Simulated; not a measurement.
# Band gap of SiC (Moissanite) from density functionals to GW

Wanted: a ladder of band gaps for SiC (Moissanite), from density functionals to G0W0.

Method: density functionals, hybrids and G0W0, plane waves, PAW.

**Experimental background.**

- Gap 3.03 eV: indirect gap, experimental literature value; quoted from earlier experiment; bulk crystal (quoted in “Charge spill-out and work function of few-layer graphene on SiC(0001)”, 2018, arxiv:1806.04908).

- Gap 3.02 eV: band gap at cryogenic temperature; bulk crystal (literature value) (quoted in “Silicon carbide diodes for neutron detection”, 2020, arxiv:2009.14696).

- Gap 3 eV: optical absorption onset, approximate; UV-Vis-NIR transmission; bulk crystal (400 micron semi-insulating 6H-SiC wafer) (“Effects of energetic ion irradiation on WSe2/SiC heterostructures”, 2017, pmc:5482891).

Most raw output is cut from this account.

In doubt: masses and optical values from hybrid runs of this build are listed as unsure (step 9), which bears on the screening that GW takes from such a start.

**1. The structure**

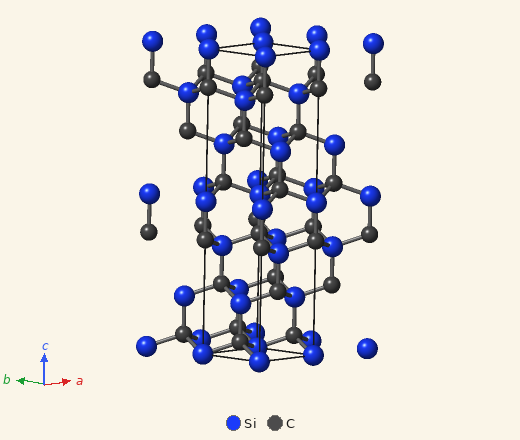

Start, viewed from a free direction; silicon blue, carbon dark grey. 2×2×1 cells are drawn. Bonds to atoms that aren't drawn are left out. Some periodic images of atoms are drawn too.

As a file:

```cif
data_structure
_symmetry_space_group_name_H-M 'P6_3mc'
_symmetry_Int_Tables_number 186
_cell_length_a 3.0810
_cell_length_b 3.0810
_cell_length_c 15.1248
_cell_angle_alpha 90.000
_cell_angle_beta 90.000
_cell_angle_gamma 120.000
_cell_volume 124.34
loop_
_atom_site_label
_atom_site_type_symbol
_atom_site_symmetry_multiplicity
_atom_site_Wyckoff_symbol
_atom_site_fract_x
_atom_site_fract_y
_atom_site_fract_z
_atom_site_occupancy
Si1 Si 2 a 0.00000 0.00000 0.00000 1
Si2 Si 2 b 0.33333 0.66667 0.16640 1
Si3 Si 2 b 0.66667 0.33333 0.33290 1
C1 C 2 b 0.33333 0.66667 0.04120 1
C2 C 2 b 0.66667 0.33333 0.20800 1
C3 C 2 a 0.00000 0.00000 0.37460 1
```

The cell and positions come from the Crystallography Open Database and are kept as given unless a step says otherwise. The default PAW set here is soft_2. Its files were made with PBE.

**2. LDA on the 12×12×2 mesh**

This step: DFT, LDA, plane waves, PAW.

File input.yaml:

```yaml
crystal:
  lattice:
    - [3.081, 0.0, 0.0]
    - [-1.5405, 2.6682242691, 0.0]
    - [0.0, 0.0, 15.1248]
  atoms:
    - { symbol: Si, position: [0.0, 0.0, 0.0] }
    - { symbol: Si, position: [0.0, 0.0, 0.5] }
    - { symbol: Si, position: [0.3333333333, 0.6666666667, 0.1664] }
    - { symbol: Si, position: [0.6666666667, 0.3333333333, 0.6664] }
    - { symbol: Si, position: [0.6666666667, 0.3333333333, 0.3329] }
    - { symbol: Si, position: [0.3333333333, 0.6666666667, 0.8329] }
    - { symbol: C, position: [0.3333333333, 0.6666666667, 0.0412] }
    - { symbol: C, position: [0.6666666667, 0.3333333333, 0.5412] }
    - { symbol: C, position: [0.6666666667, 0.3333333333, 0.208] }
    - { symbol: C, position: [0.3333333333, 0.6666666667, 0.708] }
    - { symbol: C, position: [0.0, 0.0, 0.3746] }
    - { symbol: C, position: [0.0, 0.0, 0.8746] }
kpoints:
  mp_grid: { grid: [12, 12, 2] }
  band_path:
    path:
      - [0.0, 0.0, 0.0]
      - [0.5, 0.0, 0.0]
      - [0.33333333, 0.33333333, 0.0]
      - [0.0, 0.0, 0.5]
      - [0.5, 0.0, 0.5]
      - [0.33333333, 0.33333333, 0.5]
      - [0.5, 0.0, 0.2]
    npoints: 1
hamiltonian:
  xc: lda
scf:
  occupations: { method: fixed }
  n_extra_bands: 8
output:
  eigenvalues: true
```

Run with:

```
dft run input.yaml --threads 3 --pin off --max-ram 92160MiB --backend cuda --events-out ev --progress --plain --runs-dir out --devices 1 --max-vram 13GiB  # rebuilt from the run's record
```

Run time: 6.3 s. Hardware: 1 × NVIDIA H100 80GB HBM3 (shared by 6 runs) with 3 threads of AMD EPYC 7R13 (Zen 3), shared host; peak memory 0.9 GiB.

This step gave:

```yaml
gap: 1.965 eV
valence_top_at: Γ
conduction_bottom_at: k = (0.500, 0.000, 0.200)
least_direct_gap: 3.077 eV
```

Over mesh and listed points the gap is 1.965 eV, from k = Γ to k = (0.500, 0.000, 0.200). The least direct gap found is 3.077 eV, at k = (0.500, 0.000, 0.000). On the 12×12×2 mesh alone the same run gives 1.970 eV, so that mesh misses an edge of LDA: 1.970 − 1.965 = +0.005 eV.

**3. PBE on the 12×12×2 mesh**

Levels along a band path and on the mesh show where this functional puts the band edges.

This step: DFT, PBE, plane waves, PAW.

input.yaml: that of step 2 with these lines changed.

```diff
@@ -22,14 +22,10 @@
     path:
-      - [0.0, 0.0, 0.0]
-      - [0.5, 0.0, 0.0]
-      - [0.33333333, 0.33333333, 0.0]
-      - [0.0, 0.0, 0.5]
-      - [0.5, 0.0, 0.5]
-      - [0.33333333, 0.33333333, 0.5]
-      - [0.5, 0.0, 0.2]
-    npoints: 1
+      - [[0.0, 0.0, 0.0], [0.5, 0.0, 0.0], [0.33333333, 0.33333333, 0.0], [0.0, 0.0, 0.0], [0.0, 0.0, 0.5], [0.5, 0.0, 0.5], [0.33333333, 0.33333333, 0.5], [0.0, 0.0, 0.5]]
+      - [[0.5, 0.0, 0.5], [0.5, 0.0, 0.0]]
+      - [[0.33333333, 0.33333333, 0.5], [0.33333333, 0.33333333, 0.0]]
+    npoints: 10
 hamiltonian:
-  xc: lda
+  xc: pbe
 scf:
-  occupations: { method: fixed }
+  occupations: { method: fermi_dirac, width: 0.02 }
   n_extra_bands: 8
@@ -37 +33,5 @@
   eigenvalues: true
+  write_density: true
+  write_potential: true
+  elf: true
+  volumetric_format: npy
```

Wall time 7.6 s (1 × NVIDIA H100 80GB HBM3 (shared by 6 runs) with 3 threads); peak memory 0.94 GiB.

This step gave:

```
filled bands         : 24
gap                  : 2.011 eV
valence top at       : Γ
conduction bottom at : k = (0.500, 0.000, 0.200)
least direct gap     : 3.120 eV
```

Over mesh and path the gap is 2.011 eV, from k = Γ to k = (0.500, 0.000, 0.200). The least direct gap found is 3.120 eV, at k = (0.500, 0.000, 0.000). On the 12×12×2 mesh alone the same run gives 2.016 eV, so that mesh misses an edge of PBE: 2.016 − 2.011 = +0.005 eV. PBE against LDA: 2.011 − 1.965 = +0.046 eV, with the same mesh, files and cutoff, and both edges at the same k points.

**4. r2SCAN on the 12×12×2 mesh**

r2SCAN is a meta-GGA: it depends on the kinetic-energy density as well as on the density and its gradient.

This step: DFT, r2SCAN, plane waves, PAW.

input.yaml: that of step 3 with these lines changed.

```diff
@@ -22,10 +22,14 @@
     path:
-      - [[0.0, 0.0, 0.0], [0.5, 0.0, 0.0], [0.33333333, 0.33333333, 0.0], [0.0, 0.0, 0.0], [0.0, 0.0, 0.5], [0.5, 0.0, 0.5], [0.33333333, 0.33333333, 0.5], [0.0, 0.0, 0.5]]
-      - [[0.5, 0.0, 0.5], [0.5, 0.0, 0.0]]
-      - [[0.33333333, 0.33333333, 0.5], [0.33333333, 0.33333333, 0.0]]
-    npoints: 10
+      - [0.0, 0.0, 0.0]
+      - [0.5, 0.0, 0.0]
+      - [0.33333333, 0.33333333, 0.0]
+      - [0.0, 0.0, 0.5]
+      - [0.5, 0.0, 0.5]
+      - [0.33333333, 0.33333333, 0.5]
+      - [0.5, 0.0, 0.2]
+    npoints: 1
 hamiltonian:
-  xc: pbe
+  xc: r2scan
 scf:
-  occupations: { method: fermi_dirac, width: 0.02 }
+  occupations: { method: fixed }
   n_extra_bands: 8
@@ -33,5 +37 @@
   eigenvalues: true
-  write_density: true
-  write_potential: true
-  elf: true
-  volumetric_format: npy
```

Elapsed: 7.2 s, on 1 × NVIDIA H100 80GB HBM3 (shared by 6 runs) with 3 threads; peak memory 1.1 GiB; 5.7 s of CPU time.

This step gave:

```
gap                  : 2.375 eV
valence top at       : Γ
conduction bottom at : k = (0.500, 0.000, 0.200)
least direct gap     : 3.535 eV
```

Over mesh and listed points the gap is 2.375 eV, from k = Γ to k = (0.500, 0.000, 0.200). The least direct gap found is 3.535 eV, at k = (0.500, 0.000, 0.000). r2SCAN against PBE: 2.375 − 2.011 = +0.364 eV. The runs also differ in plane-wave cutoff (420 eV and 500 eV), so how much of this comes from the functional alone is not known.

**5. HSE06 on the 6×6×2 mesh**

HSE06 mixes in a quarter of exact exchange at short range.

This step: DFT, HSE06, plane waves, PAW.

input.yaml: that of step 4 with these lines changed.

```diff
@@ -19,3 +19,3 @@
 kpoints:
-  mp_grid: { grid: [12, 12, 2] }
+  mp_grid: { grid: [6, 6, 2] }
   band_path:
@@ -31,3 +31,3 @@
 hamiltonian:
-  xc: r2scan
+  xc: hse06
 scf:
```

Run time: 29 s. Hardware: 1 × NVIDIA H100 80GB HBM3 (shared by 6 runs) with 3 threads; peak memory 1.5 GiB; 52 s of CPU time.

Numbers from this step:

```
gap                     : 2.903 eV
valence top at          : Γ
conduction bottom at    : M
least direct gap        : 4.116 eV
exact-exchange fraction : 0.25
```

Over mesh and listed points the gap is 2.903 eV, from k = Γ to k = (0.500, 0.000, 0.000). The least direct gap found is 4.116 eV, at k = (0.500, 0.000, 0.000). HSE06 against PBE: 2.903 − 2.011 = +0.892 eV. The runs also differ in mesh (12×12×2 and 6×6×2), and the conduction bottom lies at another k point, so how much of this comes from the functional alone is not known.

**6. PBE0 on the 6×6×2 mesh**

PBE0 mixes in a quarter of exact exchange at all distances.

This step: DFT, PBE0, plane waves, PAW.

input.yaml: that of step 5 with these lines changed.

```diff
@@ -31,3 +31,3 @@
 hamiltonian:
-  xc: hse06
+  xc: pbe0
 scf:
```

Wall time 32 s (1 × NVIDIA H100 80GB HBM3 (shared by 6 runs) with 3 threads); peak memory 1.5 GiB; 54 s of CPU time.

Numbers from this step:

| Property | Result |
| --- | --- |
| gap | 3.629 eV |
| valence top at | Γ |
| conduction bottom at | M |
| least direct gap | 4.847 eV |
| exact-exchange fraction | 0.25 |

Over mesh and listed points the gap is 3.629 eV, from k = Γ to k = (0.500, 0.000, 0.000). The least direct gap found is 4.847 eV, at k = (0.500, 0.000, 0.000). PBE0 against HSE06: 3.629 − 2.903 = +0.726 eV, with the same mesh, files and cutoff, and both edges at the same k points.

**7. DDH-PBE0 on the 6×6×2 mesh**

The input asks for a share of exact exchange of one over the crystal's ε∞, which the program works out first.

This step: DFT, dielectric-dependent PBE0 (fraction 1/eps_inf of PBE), plane waves, PAW.

input.yaml: that of step 6 with these lines changed.

```diff
@@ -18,2 +18,3 @@
     - { symbol: C, position: [0.0, 0.0, 0.8746] }
+  host: atoms
 kpoints:
@@ -31,3 +32,6 @@
 hamiltonian:
-  xc: pbe0
+  xc:
+    exchange: pbe
+    correlation: pbe
+    exx: { coeff: inverse_dielectric }
 scf:
```

Wall time 55 s (1 × NVIDIA H100 80GB HBM3 (shared by 6 runs) with 3 threads); peak memory 2.5 GiB; 2 min of CPU time.

This step gave:

```yaml
gap: 2.914 eV
valence_top_at: Γ
conduction_bottom_at: k = (0.500, 0.000, 0.200)
least_direct_gap: 4.085 eV
exact_exchange_fraction: 0.1413
```

Over mesh and listed points the gap is 2.914 eV, from k = Γ to k = (0.500, 0.000, 0.200). The least direct gap found is 4.085 eV, at k = (0.500, 0.000, 0.000). On the 6×6×2 mesh alone the same run gives 2.916 eV, so that mesh misses an edge of DDH-PBE0: 2.916 − 2.914 = +0.002 eV. DDH-PBE0 against PBE0: 2.914 − 3.629 = −0.715 eV. Mesh, set of files and cutoff are the same, but the conduction bottom lies at another k point, so this need not be the shift of one pair of states.

**8. G0W0@PBE, 6×6×2 mesh, 571 empty bands, screening to 160 eV**

G0W0 replaces the xc potential by a self-energy built once from the orbitals of the start. Levels are corrected in the window of bands that the input names, at points of the mesh.

This step: G0W0 on PBE, plane waves, PAW.

input.yaml: that of step 7 with these lines changed.

```diff
@@ -18,24 +18,13 @@
     - { symbol: C, position: [0.0, 0.0, 0.8746] }
-  host: atoms
 kpoints:
   mp_grid: { grid: [6, 6, 2] }
-  band_path:
-    path:
-      - [0.0, 0.0, 0.0]
-      - [0.5, 0.0, 0.0]
-      - [0.33333333, 0.33333333, 0.0]
-      - [0.0, 0.0, 0.5]
-      - [0.5, 0.0, 0.5]
-      - [0.33333333, 0.33333333, 0.5]
-      - [0.5, 0.0, 0.2]
-    npoints: 1
 hamiltonian:
-  xc:
-    exchange: pbe
-    correlation: pbe
-    exx: { coeff: inverse_dielectric }
+  xc: pbe
 scf:
   occupations: { method: fixed }
-  n_extra_bands: 8
-output:
-  eigenvalues: true
+gw:
+  n_empty_bands: 571
+  ecut_chi: 160.0
+  qp_bands: [v4, c4]
+  qp_kpoints: band_edges
+  screening: { model: contour_deformation }
```

Run time: 74 s. Hardware: 1 × NVIDIA H100 80GB HBM3 (shared by 6 runs) with 3 threads; peak memory 2.3 GiB.

Numbers from this step:

```yaml
bands_summed: 595
rpa_eps_infinity_on_this_mesh_eigenvalues: 6.863, 7.028, 7.028
plane_waves_in_the_screening_matrix: 589
g0w0_gap_over_the_corrected_points: 2.863 eV
k_of_the_valence_top: 0, 0, 0
k_of_the_conduction_bottom: 0, -0.5, 0
starting_gap_on_the_mesh: 2.013 eV
z_at_the_valence_top: 0.7887
z_at_the_conduction_bottom: 0.8146
least_direct_g0w0_gap_over_the_corrected_points: 4.053 eV
```

Over 10 of 14 irreducible mesh points the G0W0 gap is 2.863 eV, from k = Γ to k = (0.000, -0.500, 0.000). The PBE gap of this run on the mesh is 2.013 eV. The two states that bound the G0W0 gap lie that far apart at the start, so the correction of the gap is 2.863 − 2.013 = +0.850 eV.

**9. G0W0@HSE06, 6×6×2 mesh, 265 empty bands, screening to 96 eV**

This step: G0W0 on HSE06, plane waves, PAW.

input.yaml: that of step 8 with these lines changed.

```diff
@@ -21,3 +21,3 @@
 hamiltonian:
-  xc: pbe
+  xc: hse06
 scf:
@@ -25,4 +25,4 @@
 gw:
-  n_empty_bands: 571
-  ecut_chi: 160.0
+  n_empty_bands: 265
+  ecut_chi: 96
   qp_bands: [v4, c4]
```

It took 65 s on 1 × NVIDIA H100 80GB HBM3 (shared by 6 runs) with 3 threads; peak memory 2 GiB.

Numbers from this step:

| Item | Value |
| --- | --- |
| bands summed | 289 |
| RPA ε∞ on this mesh (eigenvalues) | 5.673, 5.764, 5.764 |
| plane waves in the screening matrix | 295 |
| G0W0 gap over the corrected points | 3.089 eV |
| k of the valence top | 0, 0, 0 |
| k of the conduction bottom | 0, -0.5, 0 |
| starting gap on the mesh | 2.903 eV |
| Z at the valence top | 0.8140 |
| Z at the conduction bottom | 0.8356 |
| least direct G0W0 gap over the corrected points | 4.338 eV |

Over 10 of 14 irreducible mesh points the G0W0 gap is 3.089 eV, from k = Γ to k = (0.000, -0.500, 0.000). The HSE06 gap of this run on the mesh is 2.903 eV. The two states that bound the G0W0 gap lie that far apart at the start, so the correction of the gap is 3.089 − 2.903 = +0.186 eV. G0W0@HSE06 against G0W0@PBE with 289 bands (a further run, in the table below): 3.089 − 2.712 = +0.377 eV, with the same mesh, files and cutoffs, and both edges at the same k points.

**10. G0W0@LDA, 6×6×2 mesh, 265 empty bands, screening to 96 eV**

This step: G0W0 on LDA, plane waves, PAW.

input.yaml: that of step 9 with these lines changed.

```diff
@@ -21,3 +21,3 @@
 hamiltonian:
-  xc: hse06
+  xc: lda
 scf:
```

The job ended after 31 s (1 × NVIDIA H100 80GB HBM3 (shared by 6 runs) with 3 threads; peak memory 1.4 GiB).

Numbers from this step:

```
bands summed                                    : 289
RPA ε∞ on this mesh (eigenvalues)               : 6.987, 7.172, 7.172
plane waves in the screening matrix             : 295
G0W0 gap over the corrected points              : 2.713 eV
k of the valence top                            : 0, 0, 0
k of the conduction bottom                      : 0, -0.5, 0
starting gap on the mesh                        : 1.967 eV
Z at the valence top                            : 0.7902
Z at the conduction bottom                      : 0.8144
least direct G0W0 gap over the corrected points : 3.926 eV
```

Over 10 of 14 irreducible mesh points the G0W0 gap is 2.713 eV, from k = Γ to k = (0.000, -0.500, 0.000). The LDA gap of this run on the mesh is 1.967 eV. The two states that bound the G0W0 gap lie that far apart at the start, so the correction of the gap is 2.713 − 1.967 = +0.746 eV. G0W0@LDA against G0W0@HSE06 with 289 bands: 2.713 − 3.089 = −0.376 eV, with the same mesh, files and cutoffs, and both edges at the same k points.

(Part 1 of 2 ends here.)

[Paths, hosts, dates, memory and timing lines, banners, echoed tables and standing remarks are left out of the program output.]

[Logs are printed without paths, hosts, clocks, repeated set-up lines and the standing remarks that a program may print on its own settings, such as how far it seeks lower states.]

[Runs of the session that timed out or met a known fault of the program may be left out.]

[Cells called generated may have been cut or substituted from an entry of the Crystallography Open Database or the Materials Project.]

[Hosts, paths, dates, database ids (printed as entryN), source tags and the programs' standing remarks are cut or masked in the printed files.]

[Where an RPA ε∞ is given, it is that of the G0W0 mesh and is not shown converged in it. Names of k-points follow the symmetry that the program found, which can be lower than the space group named. Band edges on a path are those of the sampled points; other points can move an edge, and change direct to indirect where valleys lie close.]

[Hybrid gaps are those of their k-mesh and are not shown converged in it.]
